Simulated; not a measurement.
**7Li NMR of paramagnetic LiFeP2O7**

Aim: the shifts that the unpaired electrons of Fe give to the NMR lines of 7Li, 31P and 17O in LiFeP2O7 at 330 K.

Calculated with an electronic-structure code; DFT, PBEsol+U, plane-wave PAW, default files (PAW set soft_2), collinear spin, scalar-relativistic.

**1. The starting structure**

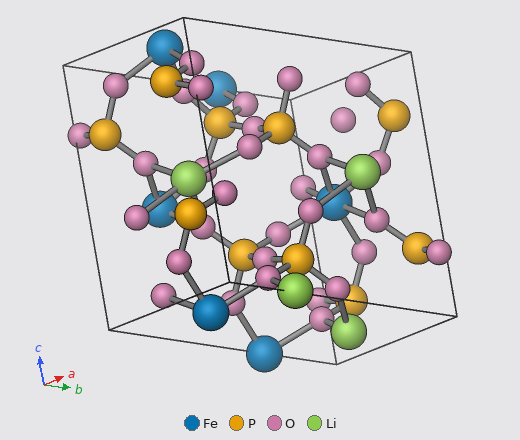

The starting structure, seen from a free direction (iron blue, phosphorus orange, oxygen pink, lithium green). This picture shows the conventional cell, with its axes. Bonds to atoms that aren't drawn are left out. Some periodic images of atoms are drawn too.

The cell is a computed entry of the Materials Project; it need not be the form that is stable at ambient conditions. The atoms were relaxed beforehand at this level of theory at fixed cell, with all moments parallel.

**2. All moments parallel**

The hyperfine field is read from the state with all Fe moments parallel, which stands for the saturated paramagnet. A Hubbard U holds the open shell closer to the ion than the plain functional does, which changes how much spin reaches the ligands.

Input file input.yaml:

```yaml
crystal:
  lattice:
    - [3.273295, -4.169542, 0.0]
    - [3.273295, 4.169542, 0.0]
    - [-2.16821, 0.0, 8.814753]
  atoms:
    - { symbol: Fe, position: [0.6858337608, 0.3284926953, 0.4974806272], spin: 5.0 }
    - { symbol: Fe, position: [0.3284926953, 0.6858337608, 0.9974806272], spin: 5.0 }
    - { symbol: P, position: [0.7896923604, 0.7843981263, 0.7970458751] }
    - { symbol: P, position: [0.2084768525, 0.2268363018, 0.7004022653] }
    - { symbol: P, position: [0.2268363018, 0.2084768525, 0.2004022653] }
    - { symbol: P, position: [0.7843981263, 0.7896923604, 0.2970458751] }
    - { symbol: O, position: [0.391493159, 0.0636633161, 0.1094891727] }
    - { symbol: O, position: [0.6113638682, 0.8999143369, 0.8909824587] }
    - { symbol: O, position: [0.3703424253, 0.3794470237, 0.85653518] }
    - { symbol: O, position: [0.6570218413, 0.9706090845, 0.3909231178] }
    - { symbol: O, position: [0.0215255691, 0.9660854399, 0.240231306] }
    - { symbol: O, position: [0.6045547936, 0.627383666, 0.1481156092] }
    - { symbol: O, position: [0.8999143369, 0.6113638682, 0.3909824587] }
    - { symbol: O, position: [0.0636633161, 0.391493159, 0.6094891727] }
    - { symbol: O, position: [0.0820620558, 0.367457456, 0.108151088] }
    - { symbol: O, position: [0.367457456, 0.0820620558, 0.608151088] }
    - { symbol: O, position: [0.627383666, 0.6045547936, 0.6481156092] }
    - { symbol: O, position: [0.9706090845, 0.6570218413, 0.8909231178] }
    - { symbol: O, position: [0.9660854399, 0.0215255691, 0.740231306] }
    - { symbol: O, position: [0.3794470237, 0.3703424253, 0.35653518] }
    - { symbol: Li, position: [0.2828628707, 0.6804859969, 0.5106442999] }
    - { symbol: Li, position: [0.6804859969, 0.2828628707, 0.0106442999] }
magnetization:
  spin_polarized: true
kpoints:
  mp_grid: { grid: [4, 4, 3] }
scf:
  lower_state_search: "off"
  occupations: { method: fermi_dirac, width: 0.02 }
hamiltonian:
  xc: pbesol
  hubbard: [{ species: Fe, l: d, u_eff: 4 }]
output:
  efg:
    contact_densities: true
    quadrupole_moments_barn: { O: -0.02558, Li: -0.0401 }
  forces: false
  write_density: true
  write_potential: true
  elf: true
  volumetric_format: npy
```

On the command line:

```
> dft run input.yaml --threads 8 --pin off --max-ram 16384MiB --backend cpu --events-out ev --progress --plain --runs-dir out
```

Numbers of over 12 decimals in the logs are rounded to 6 here.

Output:

```text
[a pick of lines, long numbers rounded; other set-up, energy and force rows are left out]
Functional definition: PBEsol
Crystal: 22 atoms, lattice volume = 240.610 Å³
Basis set: ecut = 420 eV, 4693 PW (Γ)
Symmetry: 2 space group operations
Magnetic group: BNS 9.37 (UNI 44), of the structure as read, at distance tolerance 6.2e-5 Å
k-points: 17 of 48 (time reversal used)
Functional: x = pbesol(κ = 0.804, μ = 0.123457), c = pbesol(β = 0.046)
SCF iter   1: F=—  HF=-20137.500152 eV  |F-HF|=—  |Δ(HF+E_count)|=         —  Δρ=2.77e-1 (↑5.48e-2 ↓2.77e-1)  dr2=2.80e2  dr2_m=3.54e1  M=3.800 μB ∫|m|=4.201 μB  β_m=0.30  ethr=3.10e-3  ⟨swp⟩=7.0  Hψ=15158  notcnv=0  defer=97
preconditioner: auto → Kerker (q_TF=auto, 2.499 Å⁻¹)  [metal: Δε(μ)=0.009 eV  Ē_g=15.963 eV  σ=0.020 eV  W_gap=0.11  n_scr=60 (ndim 8)  ℏωp=26.4 eV  f_vac=0.006  D(μ)=20.25/eV (n_scr^D=234)]
SCF iter   2: F=—  HF=-20129.854160 eV  |F-HF|=—  |Δ(HF+E_count)|=    7.65e0  Δρ=9.28e-2 (↑5.81e-2 ↓9.28e-2)  dr2=3.51e1  dr2_m=2.24e0  M=10.000 μB ∫|m|=10.001 μB  β_m=1.00  ethr=3.10e-3  ⟨swp⟩=4.5  Hψ=7739  notcnv=0  defer=627
preconditioner: auto → Resta (q_TF=auto, 2.499 Å⁻¹)  ε∞=3.7  [insulator: Δε(μ)=2.931 eV  Ē_g=16.184 eV  σ=0.020 eV  W_gap=1.00  n_scr=60 (ndim 8)  ℏωp=26.4 eV  f_vac=0.005  D(μ)=0.00/eV (n_scr^D=0)  ε∞_Penn≈3.7]
SCF iter   3: F=—  HF=-20122.705508 eV  |F-HF|=—  |Δ(HF+E_count)|=    7.15e0  Δρ=4.16e-2 (↑3.76e-2 ↓4.16e-2)  dr2=1.14e1  dr2_m=3.32e-2  M=10.000 μB ∫|m|=10.009 μB  β_m=1.00  ethr=3.10e-3  ⟨swp⟩=3.5  Hψ=6861  notcnv=0  defer=649
SCF iter   4: F=—  HF=-20121.554022 eV  |F-HF|=—  |Δ(HF+E_count)|=    1.15e0  Δρ=2.06e-2 (↑1.34e-2 ↓2.06e-2)  dr2=1.16e0  dr2_m=1.57e-1  M=10.000 μB ∫|m|=10.008 μB  β_m=0.30  ethr=3.10e-3  ⟨swp⟩=3.6  Hψ=6788  notcnv=0  defer=646
SCF iter   5: F=—  HF=-20122.108038 eV  |F-HF|=—  |Δ(HF+E_count)|=   5.54e-1  Δρ=1.41e-2 (↑1.07e-2 ↓1.41e-2)  dr2=1.35e0  dr2_m=1.23e-2  M=10.000 μB ∫|m|=10.017 μB  β_m=1.00  ethr=8.19e-4  ⟨swp⟩=3.5  Hψ=6237  notcnv=0  defer=641
SCF iter   6: F=—  HF=-20122.115954 eV  |F-HF|=—  |Δ(HF+E_count)|=   7.92e-3  Δρ=7.65e-3 (↑7.65e-3 ↓7.12e-3)  dr2=5.52e-1  dr2_m=1.42e-3  M=10.000 μB ∫|m|=10.018 μB  β_m=0.30  ethr=8.19e-4  ⟨swp⟩=2.5  Hψ=3875  notcnv=0  defer=641
SCF iter   7: F=—  HF=-20122.140747 eV  |F-HF|=—  |Δ(HF+E_count)|=   2.48e-2  Δρ=3.48e-3 (↑3.48e-3 ↓1.47e-3)  dr2=4.32e-2  dr2_m=8.18e-3  M=10.000 μB ∫|m|=10.018 μB  β_m=0.30  ethr=3.89e-4  ⟨swp⟩=2.9  Hψ=4585  notcnv=0  defer=641
SCF iter   8: F=—  HF=-20122.197454 eV  |F-HF|=—  |Δ(HF+E_count)|=   5.67e-2  Δρ=2.63e-3 (↑2.63e-3 ↓1.22e-3)  dr2=1.58e-2  dr2_m=6.11e-3  M=10.000 μB ∫|m|=10.019 μB  β_m=0.30  ethr=3.04e-5  ⟨swp⟩=2.5  Hψ=4691  notcnv=0  defer=644
SCF iter   9: F=—  HF=-20122.230576 eV  |F-HF|=—  |Δ(HF+E_count)|=   3.31e-2  Δρ=2.96e-3 (↑1.26e-3 ↓2.96e-3)  dr2=1.11e-2  dr2_m=9.09e-3  M=10.000 μB ∫|m|=10.020 μB  β_m=0.30  ethr=1.12e-5  ⟨swp⟩=2.7  Hψ=4985  notcnv=0  defer=644
SCF iter  10: F=—  HF=-20122.245774 eV  |F-HF|=—  |Δ(HF+E_count)|=   1.52e-2  Δρ=1.77e-3 (↑9.25e-4 ↓1.77e-3)  dr2=3.18e-3  dr2_m=3.79e-3  M=10.000 μB ∫|m|=10.021 μB  β_m=1.00  ethr=7.81e-6  ⟨swp⟩=2.1  Hψ=2932  notcnv=0  defer=644
SCF iter  11: F=—  HF=-20122.256097 eV  |F-HF|=—  |Δ(HF+E_count)|=   1.03e-2  Δρ=2.95e-4 (↑2.91e-4 ↓2.95e-4)  dr2=9.05e-5  dr2_m=1.67e-4  M=10.000 μB ∫|m|=10.025 μB  β_m=1.00  ethr=2.24e-6  ⟨swp⟩=2.7  Hψ=5401  notcnv=0  defer=644
SCF iter  12: F=—  HF=-20122.259191 eV  |F-HF|=—  |Δ(HF+E_count)|=   3.09e-3  Δρ=1.70e-4 (↑6.41e-5 ↓1.70e-4)  dr2=4.98e-5  dr2_m=1.83e-5  M=10.000 μB ∫|m|=10.025 μB  β_m=1.00  ethr=6.38e-8  ⟨swp⟩=2.0  Hψ=5742  notcnv=0  defer=644
SCF iter  13: F=—  HF=-20122.261029 eV  |F-HF|=—  |Δ(HF+E_count)|=   1.84e-3  Δρ=8.30e-5 (↑3.63e-5 ↓8.30e-5)  dr2=1.42e-5  dr2_m=2.64e-6  M=10.000 μB ∫|m|=10.025 μB  β_m=0.30  ethr=3.51e-8  ⟨swp⟩=2.0  Hψ=5273  notcnv=0  defer=644
SCF iter  14: F=—  HF=-20122.262111 eV  |F-HF|=—  |Δ(HF+E_count)|=   1.08e-3  Δρ=9.94e-5 (↑2.78e-5 ↓9.94e-5)  dr2=1.11e-5  dr2_m=5.26e-6  M=10.000 μB ∫|m|=10.026 μB  β_m=0.65  ethr=9.98e-9  ⟨swp⟩=2.0  Hψ=5240  notcnv=0  defer=644
SCF iter  15: F=—  HF=-20122.263404 eV  |F-HF|=—  |Δ(HF+E_count)|=   1.29e-3  Δρ=7.58e-5 (↑2.28e-5 ↓7.58e-5)  dr2=6.09e-6  dr2_m=3.61e-6  M=10.000 μB ∫|m|=10.026 μB  β_m=0.82  ethr=7.80e-9  ⟨swp⟩=3.0  Hψ=6144  notcnv=0  defer=644
SCF iter  16: F=—  HF=-20122.263419 eV  |F-HF|=—  |Δ(HF+E_count)|=   1.46e-5  Δρ=8.60e-5 (↑3.16e-5 ↓8.60e-5)  dr2=2.67e-5  dr2_m=2.15e-6  M=10.000 μB ∫|m|=10.026 μB  β_m=0.65  ethr=4.29e-9  ⟨swp⟩=2.3  Hψ=5196  notcnv=0  defer=644
SCF iter  17: F=—  HF=-20122.263415 eV  |F-HF|=—  |Δ(HF+E_count)|=   4.50e-6  Δρ=1.07e-5 (↑8.47e-6 ↓1.07e-5)  dr2=1.96e-7  dr2_m=1.23e-7  M=10.000 μB ∫|m|=10.026 μB  β_m=0.80  ethr=4.29e-9  ⟨swp⟩=2.0  Hψ=5108  notcnv=0  defer=644
SCF iter  18: F=—  HF=-20122.263415 eV  |F-HF|=—  |Δ(HF+E_count)|=   2.69e-7  Δρ=6.16e-6 (↑3.53e-6 ↓6.16e-6)  dr2=1.68e-7  dr2_m=1.07e-8  M=10.000 μB ∫|m|=10.026 μB  β_m=0.76  ethr=7.04e-11  ⟨swp⟩=15.9  Hψ=17924  notcnv=0
SCF iter  19: F=-20122.263415 eV  HF=-20122.263415 eV  |F-HF|=1.76e-8  |Δ(HF+E_count)|=   2.31e-8  Δρ=1.99e-6 (↑1.67e-6 ↓1.99e-6)  dr2=2.51e-8  dr2_m=4.13e-10  M=10.000 μB ∫|m|=10.026 μB  ethr=7.04e-11  ⟨swp⟩=1.4  Hψ=8060  notcnv=0
[...]
atom   4  P  V_zz =    +6.517871   η = 0.2041   by run symmetry: allowed
            electrostatic potential = -1489.112441 V   contact ρ = 15949.778459 e/Å³   contact ρ_s (e/Å³): all electrons +0.237936, valence +0.234823
  atom   5  P  V_zz =    +6.517871   η = 0.2041   by run symmetry: allowed
            electrostatic potential = -1489.112441 V   contact ρ = 15949.778459 e/Å³   contact ρ_s (e/Å³): all electrons +0.237936, valence +0.234823
  atom   6  P  V_zz =    +5.369519   η = 0.0669   by run symmetry: allowed
            electrostatic potential = -1488.951407 V   contact ρ = 15949.302043 e/Å³   contact ρ_s (e/Å³): all electrons +0.393013, valence +0.386777
  atom   7  O  V_zz =    +9.763853   η = 0.4003   by run symmetry: allowed   C_q = -6.0392 MHz
            electrostatic potential = -620.583624 V   contact ρ = 2142.511086 e/Å³   contact ρ_s (e/Å³): all electrons +0.670185, valence +0.797843
  atom   8  O  V_zz =    +9.354490   η = 0.4475   by run symmetry: allowed   C_q = -5.7860 MHz
            electrostatic potential = -620.563060 V   contact ρ = 2142.866107 e/Å³   contact ρ_s (e/Å³): all electrons +0.632383, valence +0.789334
  atom   9  O  V_zz =    +9.737872   η = 0.4713   by run symmetry: allowed   C_q = -6.0231 MHz
            electrostatic potential = -620.532167 V   contact ρ = 2142.519140 e/Å³   contact ρ_s (e/Å³): all electrons +0.700007, valence +0.863580
  atom  10  O  V_zz =   +10.158599   η = 0.2518   by run symmetry: allowed   C_q = -6.2833 MHz
            electrostatic potential = -620.393707 V   contact ρ = 2142.272031 e/Å³   contact ρ_s (e/Å³): all electrons +0.771080, valence +0.913981
  atom  11  O  V_zz =   +15.143310   η = 0.1059   by run symmetry: allowed   C_q = -9.3665 MHz
            electrostatic potential = -619.397782 V   contact ρ = 2139.521555 e/Å³   contact ρ_s (e/Å³): all electrons +0.108310, valence +0.135938
  atom  12  O  V_zz =    +9.820715   η = 0.4203   by run symmetry: allowed   C_q = -6.0743 MHz
            electrostatic potential = -620.433966 V   contact ρ = 2142.321851 e/Å³   contact ρ_s (e/Å³): all electrons +0.733119, valence +0.892082
  atom  13  O  V_zz =    +9.354490   η = 0.4475   by run symmetry: allowed   C_q = -5.7860 MHz
            electrostatic potential = -620.563060 V   contact ρ = 2142.866107 e/Å³   contact ρ_s (e/Å³): all electrons +0.632383, valence +0.789334
  atom  14  O  V_zz =    +9.763853   η = 0.4003   by run symmetry: allowed   C_q = -6.0392 MHz
            electrostatic potential = -620.583624 V   contact ρ = 2142.511086 e/Å³   contact ρ_s (e/Å³): all electrons +0.670185, valence +0.797843
  atom  15  O  V_zz =    +8.934082   η = 0.5398   by run symmetry: allowed   C_q = -5.5259 MHz
            electrostatic potential = -620.856700 V   contact ρ = 2143.304686 e/Å³   contact ρ_s (e/Å³): all electrons +0.374326, valence +0.480506
  atom  16  O  V_zz =    +8.934082   η = 0.5398   by run symmetry: allowed   C_q = -5.5259 MHz
            electrostatic potential = -620.856700 V   contact ρ = 2143.304686 e/Å³   contact ρ_s (e/Å³): all electrons +0.374326, valence +0.480506
  atom  17  O  V_zz =    +9.820715   η = 0.4203   by run symmetry: allowed   C_q = -6.0743 MHz
            electrostatic potential = -620.433966 V   contact ρ = 2142.321851 e/Å³   contact ρ_s (e/Å³): all electrons +0.733119, valence +0.892082
  atom  18  O  V_zz =   +10.158599   η = 0.2518   by run symmetry: allowed   C_q = -6.2833 MHz
            electrostatic potential = -620.393707 V   contact ρ = 2142.272031 e/Å³   contact ρ_s (e/Å³): all electrons +0.771080, valence +0.913981
  atom  19  O  V_zz =   +15.143310   η = 0.1059   by run symmetry: allowed   C_q = -9.3665 MHz
            electrostatic potential = -619.397782 V   contact ρ = 2139.521555 e/Å³   contact ρ_s (e/Å³): all electrons +0.108310, valence +0.135938
  atom  20  O  V_zz =    +9.737872   η = 0.4713   by run symmetry: allowed   C_q = -6.0231 MHz
            electrostatic potential = -620.532167 V   contact ρ = 2142.519140 e/Å³   contact ρ_s (e/Å³): all electrons +0.700007, valence +0.863580
  atom  21  Li V_zz =    +0.098422   η = 0.7967   by run symmetry: allowed   C_q = -0.0954 MHz
            electrostatic potential = -168.858083 V   contact ρ = 92.846120 e/Å³   contact ρ_s (e/Å³): all electrons +0.006286, valence +0.006186
  atom  22  Li V_zz =    +0.098422   η = 0.7967   by run symmetry: allowed   C_q = -0.0954 MHz
            electrostatic potential = -168.858083 V   contact ρ = 92.846120 e/Å³   contact ρ_s (e/Å³): all electrons +0.006286, valence +0.006186
--- Band table (eV; the first three rows and the last of 34) ---
  k-point 0 ↑: bands = ["-86.0531", "-86.0531", "-52.2043", "-52.2043", "-52.1199", "-52.1199", "-52.0607", "-52.0607", "-37.1558", "-37.1558", "-16.3306", "-16.1942", "-14.7257", "-14.7096", "-13.7873", "-13.6394", "-13.3176", "-13.0453", "-13.0204", "-12.8965", "-12.8136", "-12.8002", "-12.5777", "-12.5742", "-5.5617", "-5.4655", "-3.3866", "-2.8227", "-2.6578", "-2.4647", "-2.2636", "-2.2556", "-2.1140", "-2.0687" [...]
  k-point 1 ↑: bands = ["-86.0531", "-86.0531", "-52.2043", "-52.2043", "-52.1199", "-52.1199", "-52.0607", "-52.0607", "-37.1558", "-37.1558", "-16.2985", "-16.2305", "-14.7191", "-14.7113", "-13.7657", "-13.6999", "-13.2086", "-13.0679", "-13.0185", "-12.9409", "-12.8142", "-12.8045", "-12.5785", "-12.5763", "-5.5403", "-5.4925", "-3.1901", "-2.8428", "-2.7729", "-2.5038", "-2.3094", "-2.2496", "-2.1506", "-2.1076" [...]
  k-point 2 ↑: bands = ["-86.0531", "-86.0531", "-52.2043", "-52.2043", "-52.1199", "-52.1199", "-52.0607", "-52.0607", "-37.1558", "-37.1558", "-16.2521", "-16.1415", "-14.9426", "-14.8827", "-13.6161", "-13.5335", "-13.2677", "-13.0422", "-13.0229", "-12.8888", "-12.8581", "-12.8045", "-12.5907", "-12.5692", "-5.5865", "-5.5449", "-3.3009", "-3.0578", "-2.7506", "-2.5449", "-2.3370", "-2.2491", "-2.0673", "-1.9413" [...]
  k-point 16 ↓: bands = ["-81.0413", "-81.0413", "-47.2949", "-47.2949", "-47.2106", "-47.2106", "-47.1725", "-47.1725", "-37.1542", "-37.1542", "-16.1109", "-16.0747", "-14.7247", "-14.7028", "-13.5634", "-13.5354", "-12.9648", "-12.9584", "-12.8588", "-12.7673", "-12.7057", "-12.6321", "-12.4162", "-12.3836", "-5.3581", "-5.3149", "-2.3174", "-2.2054", "-1.8382", "-1.5045", "-1.0825", "-0.8415", "-0.8374", "-0.6123 [...]
Occupation matrices written to <dir>
[key lines of the parts left out:]
SCF converged after 19 iterations
Magnetization: 10.0000 μB (76.0000 up, 66.0000 down)
Free energy (F): -20122.263415 eV
Fermi energy:    5.947778 eV
```

Elapsed: 30 s, on 8 threads of Arm Neoverse V1, shared host; peak memory 1.6 GiB; 3.7 min of CPU time.

The cell holds 10.00 μB on 2 Fe, so S = 2.50. The contact field is B = (2μ₀/3) μB ρ_s, 7.769 T for 1 e/Å³, and A_iso = γB/(2πS) sums over all ions. The valence part leaves out the polarisation of the shells that the files keep in the core (H has none; for Li and Na most or all inner electrons count as valence):

```
site  atom  atoms in cell                                            links to Fe  field (T)  valence part (T)  A_iso (MHz)
  Li    21              2      3 Fe through links of 97 to 104° (5) and 110° (1)     0.0488            0.0481        0.323
P(1)     3              2  3 Fe through links of 126° (1), 135° (1) and 147° (1)       3.05              3.01         21.1
P(2)     4              2     3 Fe through links of 118° (1) and 132 to 134° (2)       1.85              1.82         12.8
O(1)     7              2                               bonded to 1 Fe at 2.03 Å       5.21              6.20        -12.0
O(2)     8              2                               bonded to 1 Fe at 2.10 Å       4.91              6.13        -11.3
O(3)     9              2                               bonded to 1 Fe at 1.99 Å       5.44              6.71        -12.6
O(4)    10              2                               bonded to 1 Fe at 1.96 Å       5.99              7.10        -13.8
O(5)    11              2                                     no Fe within 3.2 Å      0.842              1.06        -1.94
O(6)    12              2                               bonded to 1 Fe at 1.96 Å       5.70              6.93        -13.2
O(7)    15              2                               bonded to 1 Fe at 2.32 Å       2.91              3.73        -6.72
```

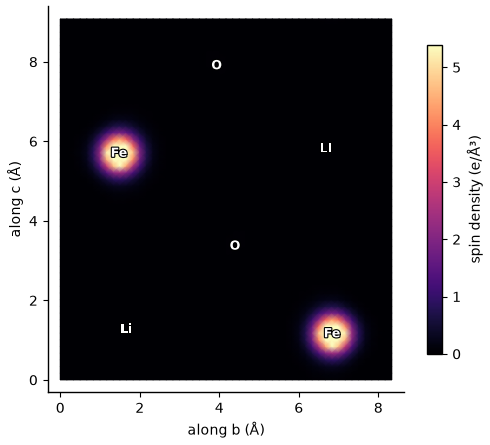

Spin density in the bc plane of the conventional cell at fractional x = 0.007, with atoms of Fe and O and Li within 0.2 Å of it. The map starts off the cell's origin, so that atoms lie inside it.

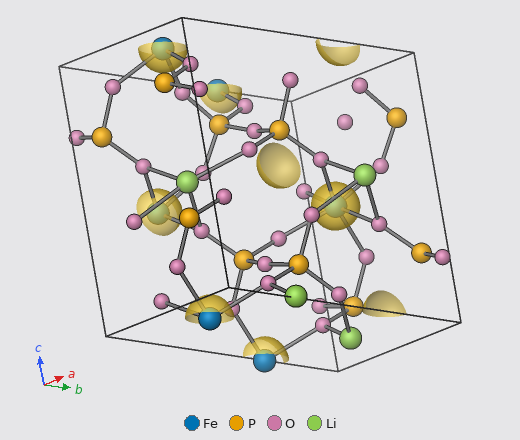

Surface of spin density = 0.56 e/Å³, which holds about 70 % of the integral of its size. Bonds to atoms that aren't drawn are left out.

(Continued in part 2 of 2.)

[Logs are printed without paths, hosts, clocks, repeated set-up lines and the standing remarks that a program may print on its own settings, such as how far it seeks lower states.]

[Hosts, paths, dates, database ids (printed as entryN), source tags and the programs' standing remarks are cut or masked in the printed files.]
